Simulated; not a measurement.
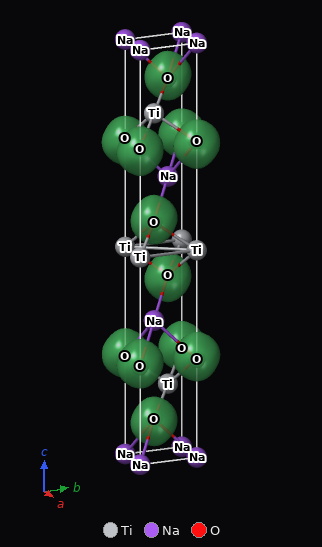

The picture shows: NaTiO$_{2}$. Isosurface of the electron localisation function at 0.65 (green), seen slightly off an axis. Only the valence region is drawn (cores and ρ < 0.01 e/Å³ removed). Sticks mark near contacts.

Space group R-3m; a structure from a database of computed crystals, not necessarily the ambient phase; computed pressure about 5 GPa in this cell.

Method: Kohn-Sham DFT of a periodic cell, PBEsol, built-in PAW.

Input

```
crystal:
  lattice:
    - [1.50659145, 0.8698309792, 5.3990454898]
    - [-1.50659145, 0.8698309792, 5.3990454898]
    - [0.0, -1.7396619584, 5.3990454898]
  atoms:
    - { symbol: Ti, position: [0.5, 0.5, 0.5] }
    - { symbol: Na, position: [0.0, 0.0, 0.0] }
    - { symbol: O, position: [0.23619639, 0.23619639, 0.23619639] }
    - { symbol: O, position: [0.76380361, 0.76380361, 0.76380361] }
hamiltonian:
  xc: pbesol
  pseudopotentials: { kind: paw }
kpoints:
  mp_grid: { grid: [10, 10, 10] }
scf:
  occupations: { method: fermi_dirac, width: 0.05 }
output:
  forces: true
  stress: true
  eigenvalues: true
  write_density: true
  write_potential: true
  elf: true
  volumetric_format: npy
relax:
  f_tol: 0.01
  max_steps: 40
  cell: { stress_tol: 0.05, p_target: 5.0 }
```

Command:

```sh
dft run input.yaml --threads 2 --pin off --max-ram 5632MiB --backend cpu --events-out ev --progress --plain --runs-dir out
```

Below, planes, directions and counts refer to the conventional cell (a = 2.92 Å, b = 2.92 Å, c = 16.21 Å, α = 90.00°, β = 90.00°, γ = 120.00°).

The fields are those of the run's last geometry, not of the input's.

Describe the localisation domains.

Answer. At this value the surface marks out six regions wrapped around O (the valence shell of each), counted in one cell of 12 atoms. Any copies at cell faces, edges or corners count once. Along the contacts the grid gives the following. Ti–O (2.04 Å): the ELF peaks at about 0.80 in the valence shell of O, 0.6 Å from its nucleus, and is about 0.15 at the midpoint; no shared electron pair shows on this line. Na–O (2.29 Å): the ELF peaks at about 0.85 in the valence shell of O, 0.6 Å from its nucleus, and is about 0.10 at the midpoint: no shared electron pair shows on this line.

Does the calculation give a band gap?

Answer. It is gapless in this calculation (a metal or semimetal); semilocal functionals without U, or without the true magnetic order, often close the gap of such compounds.

Time and hardware: the PBEsol cell relaxation behind this (4 atoms in its input) needed 8.3 s on 2 threads of AMD EPYC 9R45 (Zen 5), with a peak memory of 0.49 GiB. The host was shared with other jobs. The program was a development build.
